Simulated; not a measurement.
# SnF4 (I4/mmm): how G0W0 depends on its starting point

Aim: G0W0 for SnF4 (I4/mmm) on several starting functionals, at one mesh, band count and screening cutoff.

Method: G0W0 on several functionals, plane waves, PAW.

In doubt: masses and optical values from hybrid runs of this build are listed as unsure (steps 3, 4), which bears on the screening that GW takes from such a start.

**1. The starting structure**

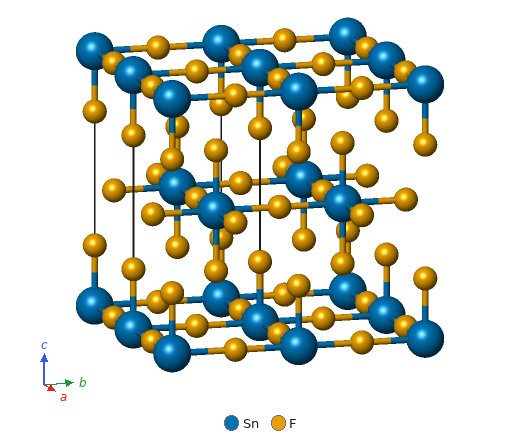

The starting structure, seen slightly off an axis (tin blue, fluorine orange). 2×2×1 cells are drawn. This picture shows the conventional cell, with its axes. Some periodic images of atoms are drawn too.

Structure file:

```cif
data_structure
_symmetry_space_group_name_H-M 'I4/mmm'
_symmetry_Int_Tables_number 139
_cell_length_a 4.0500
_cell_length_b 4.0500
_cell_length_c 7.9300
_cell_angle_alpha 90.000
_cell_angle_beta 90.000
_cell_angle_gamma 90.000
_cell_volume 130.07
loop_
_atom_site_label
_atom_site_type_symbol
_atom_site_symmetry_multiplicity
_atom_site_Wyckoff_symbol
_atom_site_fract_x
_atom_site_fract_y
_atom_site_fract_z
_atom_site_occupancy
Sn1 Sn 2 a 0.00000 0.00000 0.00000 1
F1 F 4 e 0.00000 0.00000 0.23700 1
F2 F 4 c 0.00000 0.50000 0.00000 1
```

The cell and positions come from the Crystallography Open Database and are kept as given unless a step says otherwise. The default PAW set here is soft_2. Its files were made with PBE.

**2. G0W0 on PBE**

G0W0 replaces the xc potential by the self-energy, built once from these orbitals. Only a window of levels is corrected, while the sums run over the empty bands that the input names.

This step: G0W0 on PBE, plane waves, PAW.

input.yaml reads:

```yaml
crystal:
  lattice:
    - [-2.025, 2.025, 3.965]
    - [2.025, -2.025, 3.965]
    - [2.025, 2.025, -3.965]
  atoms:
    - { symbol: Sn, position: [0.0, 0.0, 0.0] }
    - { symbol: F, position: [0.237, 0.237, 0.0] }
    - { symbol: F, position: [0.763, 0.763, 0.0] }
    - { symbol: F, position: [0.5, 0.0, 0.5] }
    - { symbol: F, position: [0.0, 0.5, 0.5] }
kpoints:
  mp_grid: { grid: [6, 6, 6] }
hamiltonian:
  xc: pbe
scf:
  occupations: { method: fixed }
gw:
  n_empty_bands: 417
  ecut_chi: 200.0
  qp_bands: [v2, c2]
  qp_kpoints: band_edges
  screening: { model: contour_deformation }
```

Launch:

```bash
dft run input.yaml --threads 3 --pin off --max-ram 64512MiB --backend cuda --events-out ev --progress --plain --runs-dir out --devices 1 --max-vram 24GiB  # rebuilt from the run's record
```

Numbers of over 12 decimals in the logs are rounded to 6 here.

Log:

```text
GPUs: using 1 of 1 available (devices: 1).
Engine: dft, x86_64-unknown-linux-gnu
Pseudopotentials: kind: paw
Pseudopotential: Sn, paw, valence charge 14, recommended cutoff 420 eV (normal), Sn.paw
Pseudopotential: F, paw, valence charge 7, recommended cutoff 420 eV (normal), F.paw
Functional definition: PBE
  parameter kappa = 0.804
  parameter beta = 0.066725
  exchange = pbe_x(kappa = kappa, mu = beta*pi^2/3)
  correlation = pbe_c(beta = beta)
device memory: the entry about to start is reckoned to put 1.0 GiB on a device that reports 77.0 GiB free (of which the cap on the GPU budget leaves the run 24.0 GiB)
GPU FFT provider: cuFFT
GPU libraries: cuBLAS 13.8.2, cuFFT 12.4.0, cuSOLVER 12.3.4
Crystal: 5 atoms, lattice volume = 65.036 Å³
Basis set: ecut = 420 eV, 1273 PW (Γ)
Bands: 26, of which v1, the nominal top of the filled ones, is band 21 counted from 1 (20 counted from 0)
Symmetry: 16 space group operations
Space group: I4/mmm (ITA 139), of the structure as read, at distance tolerance 4.0e-5 Å
k-points: 30 of 216
Non-local potential: Sn, projectors of the file, l = 0: 2, l = 1: 2, l = 2: 2, l = 3: 2
Non-local potential: F, projectors of the file, l = 0: 2, l = 1: 2, l = 2: 1
PAW form: soft (Blöchl's): semilocal exchange-correlation on the pseudo side does not see the compensation charge
PAW one-centre angular grid: Sn, 590 points (default); XC on 64 Gauss nodes
PAW one-centre angular grid: F, 110 points (default); XC on 64 Gauss nodes
Initial density: superposition of atomic densities (neutral atoms: chi_scale 0, normalization atom), corrected by the library's trained network
Initial wavefunctions: pseudopotential atomic-orbital guess
GPU buffer pool allocated for 46656 grid points (all kernels)
GPU transforms: local potential and band sums: pruned to the plane-wave sphere, on 36×36×36
Functional: x = pbe(κ = 0.804, μ = 0.219515), c = pbe(β = 0.066725)
SCF iter   1: F=—  HF=-9258.210992 eV  |F-HF|=—  |Δ(HF+E_count)|=         —  Δρ=2.20e-3  dr2=2.94e-3  ethr=1.77e-3  ⟨swp⟩=4.1  Hψ=3355  notcnv=0  defer=85
preconditioner: auto → none  [insulator: Δε(μ)=3.596 eV  Ē_g=20.620 eV  n_scr=14 (ndim 8)  ℏωp=29.8 eV  f_vac=0.107  ε∞_Penn≈3.1]
SCF iter   2: F=—  HF=-9258.212082 eV  |F-HF|=—  |Δ(HF+E_count)|=   1.09e-3  Δρ=2.24e-3  dr2=1.52e-3  ethr=7.01e-6  ⟨swp⟩=3.0  Hψ=1756  notcnv=0  defer=90
SCF iter   3: F=—  HF=-9258.211866 eV  |F-HF|=—  |Δ(HF+E_count)|=   2.17e-4  Δρ=6.85e-4  dr2=1.35e-4  ethr=3.61e-6  ⟨swp⟩=2.0  Hψ=1119  notcnv=0  defer=90
SCF iter   4: F=—  HF=-9258.211969 eV  |F-HF|=—  |Δ(HF+E_count)|=   1.04e-4  Δρ=1.26e-4  dr2=2.92e-6  ethr=3.21e-7  ⟨swp⟩=2.1  Hψ=1139  notcnv=0  defer=83
SCF iter   5: F=—  HF=-9258.211976 eV  |F-HF|=—  |Δ(HF+E_count)|=   6.24e-6  Δρ=3.09e-5  dr2=1.64e-7  ethr=6.94e-9  ⟨swp⟩=2.0  Hψ=1246  notcnv=0  defer=31
SCF iter   6: F=-9258.211976 eV  HF=-9258.211976 eV  |F-HF|=4.33e-8  |Δ(HF+E_count)|=   3.21e-7  Δρ=1.26e-5  dr2=6.23e-8  ethr=2.38e-10  ⟨swp⟩=8.1  Hψ=3040  notcnv=0
SCF 1 converged in 6 iterations: F = -9258.211976 eV  dr2 = 6.23e-8
  greatest PAW one-centre occupation: 0.996 electrons in one spin orbital (limit 2), on the Sn atom at site 0 (counted from 0), in its partial waves of l = 2
device memory: the entry about to start is reckoned to put 1.0 GiB (of the 1.1 GiB reckoned in all, the device holds 0.1 GiB already) on a device that reports 73.5 GiB free (of which the cap on the GPU budget leaves the run 23.9 GiB)
NSCF: frozen V_eff on 30 k-points, pencils in batches of 32, up to order 104
the band table was solved once the SCF had ended and its energy, with any forces and stress, was formed, with the checks that follow a solve (3847 applications of the Hamiltonian). They found nothing against the state; the energy, forces and stress were not computed again (output.eigenvalues in the input reference)
device memory: the entry about to start is reckoned to put 4.4 GiB on a device that reports 70.1 GiB free (of which the cap on the GPU budget leaves the run 24.0 GiB)
NSCF: frozen V_eff on 30 k-points
G₀W₀ screening: q 1/30
[... further progress lines ...]
device memory: the entry about to start is reckoned to put 0.5 GiB on a device that reports 71.4 GiB free (of which the cap on the GPU budget leaves the run 24.0 GiB)
NSCF: frozen V_eff on 1 k-points
device memory: the entry about to start is reckoned to put 0.5 GiB on a device that reports 71.4 GiB free (of which the cap on the GPU budget leaves the run 24.0 GiB)
NSCF: frozen V_eff on 1 k-points
device memory: the entry about to start is reckoned to put 0.5 GiB on a device that reports 71.4 GiB free (of which the cap on the GPU budget leaves the run 24.0 GiB)
NSCF: frozen V_eff on 1 k-points
SCF converged after 6 iterations
Free energy (F): -9258.211976 eV
Harris-Foulkes:  -9258.211976 eV  (|F-HF|=4.33e-8)
Internal energy: -9258.211976 eV  (E = F + TS)
E sigma→0 (E₀):  -9258.211976 eV
Fermi energy:    2.705438 eV
--- Per-component energies (eV) ---
  E_band       = -297.556952
  E_kinetic    = 1015.406200
  E_local      = -3443.600338  (includes V_loc(G=0)·N_el)
  E_nonlocal   = 265.643224
  E_hartree    = 1502.939714
  E_xc         = -696.595998
  E_vxc        = -499.544745  (∫ρ·V_xc dr)
  E_paw        = -4952.771253  (= ΣΔE_a)
  E_vpaw       = -641.340439  (= ΣTr[D̂ρ^β])
  E_aug_tail   = 0.008332  (compensation charges beyond the density's cutoff)
  E_ewald      = -2949.241856
  E_smearing   = -0.000000  (= −TS)
  E_closure    = 0.000000  (closes the sum)
  Σ components = -9258.211976   (vs F -9258.211976, Δ=0.00e0)
--- Band table (eV; the first three rows and the last of 30) ---
  k-point 0: bands = [... 17 lower, 1.5008, 1.5008, 2.4671, 2.4671, 6.2662, 14.5110, 15.5800, 15.5800, ... 1 higher]
  k-point 1: bands = [... 17 lower, 1.7256, 1.7802, 2.0218, 2.4741, 7.0927, 14.5579, 14.5687, 15.7506, ... 1 higher]
  k-point 2: bands = [... 17 lower, 1.5176, 1.9900, 2.3789, 2.4629, 8.9903, 12.6412, 13.6307, 14.7106, ... 1 higher]
  k-point 29: bands = [... 17 lower, 1.6687, 1.6687, 2.5484, 2.5484, 7.4451, 13.2867, 15.4131, 16.0792, ... 1 higher]
--- G₀W₀: contour deformation, 6 samples at zero and on the imaginary axis and 4 off it, 216 q-points, 417 empty bands' worth ---
  eigenvalues of the whole cell's RPA ε∞ on this k-mesh (on a slab, of 1 + 4πα/V) = 2.3620, 2.3624, 2.3624; static W/v taken at q = 0 is 0.423320
  bands read: the sum over 438 bands ends inside a degenerate multiplet in 2 slots, whose members it reads at an even weight; the widest, k=0: bands 438 to 439 (counted from 1) at 1/2 each
  gw.qp_kpoints: band_edges: 30 of 30 stored k-points solved, in 1 pass; an edge of the gap read off the rows below is read off those points alone
  `?` marks the rows in doubt; gw_qp.tsv's column doubts and the gw_qp event give each row's grounds
    ik  band        ε_KS         Σx   Σc(E_QP)       V_xc       Z   E_QP_lin       E_QP  E_QP is
     0    20      2.4671   -32.1222     6.0296   -24.0309  0.7591     0.3223     0.4054  root
     0    21      2.4671   -32.1222     6.0296   -24.0309  0.7591     0.3223     0.4054  root
     0    22      6.2662   -14.8773    -3.0322   -19.1934  0.8441     7.5588     7.5501  root
     0    23     14.5110    -6.2905    -3.8347   -11.2217  0.8669    15.6160    15.6075  root
     1    20      2.0218   -31.0834     5.9434   -23.0484  0.7572    -0.1664    -0.0697  root
     1    21      2.4741   -32.1442     6.0340   -24.0468  0.7591     0.3272     0.4107  root
     1    22      7.0927   -15.1625    -3.2054   -19.7718  0.8404     8.5090     8.4966  root
     1    23     14.5579    -9.8347    -4.2464   -15.6424  0.8368    16.1299    16.1191  root
     2    20      2.3789   -31.9857     6.0846   -23.7925  0.7581     0.1781     0.2702  root
     2    21      2.4629   -32.1135     6.0407   -24.0018  0.7586     0.3066     0.3919  root
     2    22      8.9903   -15.0035    -3.7885   -20.4549  0.8311    10.6811    10.6531  root
     2    23     12.6412    -9.7355    -4.2952   -15.4835  0.8431    14.1108    14.0940  root
     3    20      2.4229   -31.9559     6.0450   -23.8284  0.7579     0.2521     0.3404  root
     3    21      2.7054   -32.5873     6.0809   -24.4346  0.7603     0.5522     0.6336  root
     3    22     10.6983   -16.1653    -4.4609   -22.5951  0.8051    12.7346    12.6672  root
     3    23     11.6457    -9.0048    -4.1987   -14.5338  0.8549    12.9934    12.9761  root
     4    20      2.3222   -31.7450     5.9811   -23.6912  0.7590     0.1625     0.2495  root
     4    21      2.4084   -32.0393     6.0360   -23.9326  0.7588     0.2524     0.3377  root
     4    22      6.7833   -15.2803    -3.1131   -19.7574  0.8409     8.1582     8.1472  root
     4    23     14.3434    -8.7694    -4.0627   -14.2377  0.8475    15.7597    15.7490  root
     5    20      2.1197   -31.7036     6.0928   -23.4778  0.7578    -0.1123    -0.0133  root
     5    21      2.4094   -32.0460     6.0454   -23.9237  0.7586     0.2462     0.3326  root
     5    22      8.1688   -15.3083    -3.5292   -20.4108  0.8348     9.7622     9.7420  root
     5    23     13.2172   -10.9271    -4.3053   -16.8169  0.8306    14.8157    14.8017  root
[...]
11    20      2.0820   -31.6740     6.1083   -23.4295  0.7563    -0.1565    -0.0542  root ?
[...]
20    20      2.0524   -31.5971     6.0929   -23.3782  0.7562    -0.1743    -0.0735  root ?
[...]
28    20      2.3743   -32.1142     6.0720   -23.9376  0.7596     0.1802     0.2697  root
    28    21      2.5875   -32.3912     6.0819   -24.2246  0.7593     0.4174     0.5028  root
    28    22      7.9736   -16.2500    -3.5778   -21.4709  0.8311     9.6377     9.6166  root
    28    23     13.5423    -9.0779    -3.8481   -14.3332  0.8496    14.9632    14.9495  root
    29    20      2.5484   -32.3274     6.0822   -24.1561  0.7589     0.3724     0.4592  root
    29    21      2.5484   -32.3274     6.0822   -24.1561  0.7589     0.3724     0.4592  root
    29    22      7.4451   -16.8376    -3.3318   -21.7355  0.8314     9.0279     9.0112  root
    29    23     13.2867    -9.1544    -3.7042   -14.2317  0.8485    14.6646    14.6597  root
```

It took 59 s on 1 × NVIDIA H100 80GB HBM3 (shared by 3 runs) with 3 threads of AMD EPYC 7R13 (Zen 3), shared host; peak memory 2.6 GiB; 1.7 min of CPU time.

This step gave:

* bands summed: 438
* RPA ε∞ on this mesh (eigenvalues): 2.362, 2.362, 2.362
* plane waves in the screening matrix: 429
* q-points in the mesh: 216
* G0W0 gap on the mesh: 6.916 eV
* k of the valence top: 0, 0, -0.5
* k of the conduction bottom: 0, 0, 0
* starting gap on the mesh: 3.561 eV
* Z at the valence top: 0.7603
* Z at the conduction bottom: 0.8441
* least direct G0W0 gap on the computed points: 7.145 eV

The gap on the mesh goes from 3.56 eV to 6.92 eV, a correction of +3.36 eV. Between the two edge states, bare exchange in place of the xc potential would open the gap by 12.47 eV, and correlation takes back 9.11 eV.

**3. G0W0 on HSE06**

One-shot GW remembers its start. Another functional's orbitals and levels show by how much.

This step: G0W0 on HSE06, plane waves, PAW.

input.yaml, as its differences from that of step 2:

```diff
@@ -14,3 +14,3 @@
 hamiltonian:
-  xc: pbe
+  xc: hse06
 scf:
```

Log:

```text
GPUs: using 1 of 1 available (devices: 1).
[...]
davidson cushion auto → on  (no smearing: the cushion is to keep the highest requested band from converging to the state above it; pin scf.eigensolver.cushion to override)
[...]
GPU FFT provider: cuFFT
GPU libraries: cuBLAS 13.8.2, cuFFT 12.4.0, cuSOLVER 12.3.4
Crystal: 5 atoms, lattice volume = 65.036 Å³
Basis set: ecut = 420 eV, 1273 PW (Γ)
Bands: 26, of which v1, the nominal top of the filled ones, is band 21 counted from 1 (20 counted from 0)
Symmetry: 16 space group operations
[...]
k-points: 30 of 216
[...]
GPU buffer pool allocated for 46656 grid points (all kernels)
[...]
SCF iter   1: F=—  HF=-9258.214640 eV  |F-HF|=—  |Δ(HF+E_count)|=         —  Δρ=2.09e-3  dr2=2.72e-3  ethr=1.77e-3  ⟨swp⟩=9.3  Hψ=3620  notcnv=0
[...]
SCF iter   3: F=-9258.218431 eV  HF=-9258.218369 eV  |F-HF|=6.22e-5  |Δ(HF+E_count)|=   1.57e-4  Δρ=6.35e-4  dr2=1.30e-4  ethr=3.07e-7  ⟨swp⟩=2.9  Hψ=3785  notcnv=0
SCF 1 stopped early in 3 iterations: F = -9258.218431 eV  dr2 = 1.30e-4
[...]
GPU FFT provider: cuFFT
GPU libraries: cuBLAS 13.8.2, cuFFT 12.4.0, cuSOLVER 12.3.4
[...]
GPU buffer pool allocated for 46656 grid points (all kernels)
[...]
k-point 29: bands = [... 17 lower, -0.1189, -0.1189, 0.8042, 0.8042, 8.0152, 13.9197]
  guard bands above this table: 3 of the run's 26 bands. The solve was not asked for them (output.publish_guard_bands: true or output.eigenvalues: true publishes all)
[...]
valence top: of the k-points left out ik 11 came nearest to being solved in a further pass, in band 21 (counted from 1, as in the quasiparticle table): it holds the edge there only if its correction is more favourable than any solved in that band by at least 0.518 eV; those differ by 0.041 eV
    conduction bottom: of the k-points left out ik 11 came nearest to being solved in a further pass, in band 22 (counted from 1, as in the quasiparticle table): it holds the edge there only if its correction is more favourable than any solved in that band by at least 2.897 eV; those differ by 0.441 eV
[...]
0    20      0.7345   -32.1731     5.0779   -25.9523  0.8053    -0.4210    -0.4083  root
     0    21      0.7345   -32.1731     5.0779   -25.9523  0.8053    -0.4210    -0.4083  root
     0    22      6.7325   -13.7112    -3.0802   -17.9710  0.8774     7.9165     7.9120  root
     0    23     15.1190    -6.0726    -3.4963   -10.4714  0.8895    16.0258    16.0215  root
     1    20      0.2987   -31.3318     4.9976   -25.1365  0.8048    -0.9137    -0.8990  root
     1    21      0.7413   -32.1944     5.0794   -25.9714  0.8053    -0.4151    -0.4024  root
     1    22      7.6083   -13.9533    -3.1981   -18.4069  0.8743     8.8696     8.8639  root
     1    23     15.3251    -8.8894    -3.7539   -13.8258  0.8676    16.5155    16.5077  root
[...]
29    20      0.8042   -32.3449     5.1113   -26.0706  0.8051    -0.3721    -0.3588  root
    29    21      0.8042   -32.3449     5.1113   -26.0706  0.8051    -0.3721    -0.3588  root
    29    22      8.0152   -15.7668    -3.3022   -20.4617  0.8670     9.4153     9.4080  root
    29    23     13.9197    -8.4393    -3.3620   -12.9368  0.8766    15.0641    15.0551  root
[key lines of the parts left out:]
Free energy (F): -9261.722598 eV
Fermi energy:    0.968126 eV
```

Run time: 1.7 min. Hardware: 1 × NVIDIA H100 80GB HBM3 (shared by 3 runs) with 3 threads; peak memory 3.1 GiB; 2.6 min of CPU time.

Numbers from this step:

* bands summed: 438
* RPA ε∞ on this mesh (eigenvalues): 2.045, 2.045, 2.068
* plane waves in the screening matrix: 429
* q-points in the mesh: 216
* G0W0 gap on the mesh: 8.083 eV
* k of the valence top: 0, 0, -0.5
* k of the conduction bottom: 0, 0, 0
* starting gap on the mesh: 5.764 eV
* Z at the valence top: 0.8058
* Z at the conduction bottom: 0.8774
* least direct G0W0 gap on the computed points: 8.320 eV

Against the run with 6×6×6 mesh, 417 empty bands, screening to 200 eV on PBE, the gap moves by +1.17 eV, while the start moved by +2.20 eV.

**4. G0W0 on PBE0**

This step: G0W0 on PBE0, plane waves, PAW.

input.yaml, as its differences from that of step 3:

```diff
@@ -14,3 +14,3 @@
 hamiltonian:
-  xc: hse06
+  xc: pbe0
 scf:
```

Log:

```text
GPUs: using 1 of 1 available (devices: 1).
[...]
GPU FFT provider: cuFFT
GPU libraries: cuBLAS 13.8.2, cuFFT 12.4.0, cuSOLVER 12.3.4
Crystal: 5 atoms, lattice volume = 65.036 Å³
Basis set: ecut = 420 eV, 1273 PW (Γ)
Bands: 26, of which v1, the nominal top of the filled ones, is band 21 counted from 1 (20 counted from 0)
Symmetry: 16 space group operations
[...]
k-points: 30 of 216
[...]
1    22      7.9700   -13.9320    -3.1269   -18.0251  0.8808     8.9392     8.9363  root
     1    23     15.7044    -8.8962    -3.6407   -13.4523  0.8763    16.6251    16.6199  root
[...]
29    20      0.3909   -32.3453     4.9357   -26.4869  0.8153    -0.5389    -0.5318  root
    29    21      0.3909   -32.3453     4.9357   -26.4869  0.8153    -0.5389    -0.5318  root
    29    22      8.3859   -15.7483    -3.2292   -20.0741  0.8738     9.4864     9.4825  root
    29    23     14.2954    -8.4387    -3.2571   -12.5587  0.8847    15.1624    15.1583  root
[key lines of the parts left out:]
Free energy (F): -9261.418447 eV
Fermi energy:    0.555741 eV
```

Run time: 3.7 min. Hardware: 1 × NVIDIA H100 80GB HBM3 (shared by 3 runs) with 3 threads; peak memory 3 GiB.

This step gave:

```yaml
bands_summed: 438
rpa_eps_infinity_on_this_mesh_eigenvalues: 1.997, 1.997, 2.021
plane_waves_in_the_screening_matrix: 429
g0w0_gap_on_the_mesh: 8.321 eV
k_of_the_valence_top: 0, 0, -0.5
k_of_the_conduction_bottom: 0, 0, 0
starting_gap_on_the_mesh: 6.530 eV
least_direct_g0w0_gap_on_the_computed_points: 8.559 eV
```

Against the run with 6×6×6 mesh, 417 empty bands, screening to 200 eV on HSE06, the gap moves by +0.24 eV, while the start moved by +0.77 eV.

**5. Side by side**

All on the 6×6×6 mesh with 417 empty bands and screening to 200 eV. Times are wall times on 1 × NVIDIA H100 80GB HBM3 (shared by 3 runs) with 3 threads of AMD EPYC 7R13 (Zen 3), shared host, good to a factor of about two.

```
start  starting gap (eV)  shift (eV)  G0W0 gap (eV)  RPA ε∞ (harmonic mean)  Z (valence, conduction)     time
  PBE               3.56       +3.36           6.92                    2.36               0.76, 0.84     59 s
HSE06               5.76       +2.32           8.08                    2.05               0.81, 0.88  1.7 min
 PBE0               6.53       +1.79           8.32                    2.00               0.82, 0.88  3.7 min
```

The parts of the quasiparticle energy at the two band edges (eV; QP = start + Σx + Σc − Vxc):

```
  run               edge  start      Σx     Σc     Vxc     Z     QP
  PBE        valence top   2.71  -32.59   6.08  -24.43  0.76   0.63
  PBE  conduction bottom   6.27  -14.88  -3.03  -19.19  0.84   7.55
HSE06        valence top   0.97  -32.59   5.12  -26.33  0.81  -0.17
HSE06  conduction bottom   6.73  -13.71  -3.08  -17.97  0.88   7.91
 PBE0        valence top   0.56  -32.59   4.95  -26.74  0.82  -0.34
 PBE0  conduction bottom   7.09  -13.69  -3.02  -17.60  0.88   7.98
```

For a hybrid start, Vxc holds its share of exact exchange.

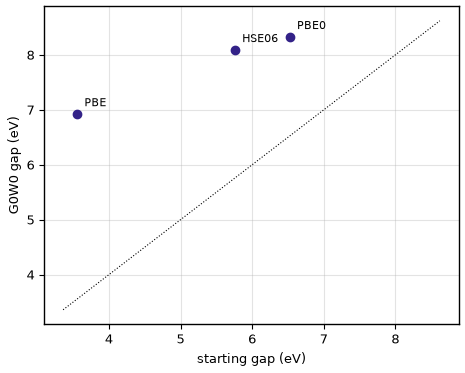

G0W0 gap against starting gap; on the dotted line the correction would vanish.

**6. Outcome**

```yaml
g0w0_pbe: 6.92 eV (start 3.56 eV)
g0w0_hse06: 8.08 eV (start 5.76 eV)
g0w0_pbe0: 8.32 eV (start 6.53 eV)
known_limits: not at the basis limit; no spin-orbit coupling
```

The starting gaps span 2.97 eV and the G0W0 gaps 1.40 eV. Between PBE and PBE0, 1.40 eV of the 2.97 eV survives, 47 %. PBE0 screens less than PBE (ε∞ 2.00 against 2.36). Of the 1.40 eV by which its G0W0 gap is higher, the correlation part gives +1.15 eV, and exchange with the one-particle terms, which follow the orbitals, +0.26 eV. The smallest correction, +1.79 eV, is on PBE0, the start nearest to reproducing itself. Bands and cutoff are finite, so the gap is not at the basis limit. The miss can reach some tenths of an eV and take either sign; the mesh is an error of its own. The many-body steps are scalar-relativistic: spin-orbit coupling is not in them.

[Paths, hosts, dates, memory and timing lines, banners, echoed tables and standing remarks are left out of the program output.]

[Logs are printed without paths, hosts, clocks, repeated set-up lines and the standing remarks that a program may print on its own settings, such as how far it seeks lower states.]

[Runs of the session that timed out or met a known fault of the program may be left out.]

[Cells called generated may have been cut or substituted from an entry of the Crystallography Open Database or the Materials Project.]

[Hosts, paths, dates, database ids (printed as entryN), source tags and the programs' standing remarks are cut or masked in the printed files.]
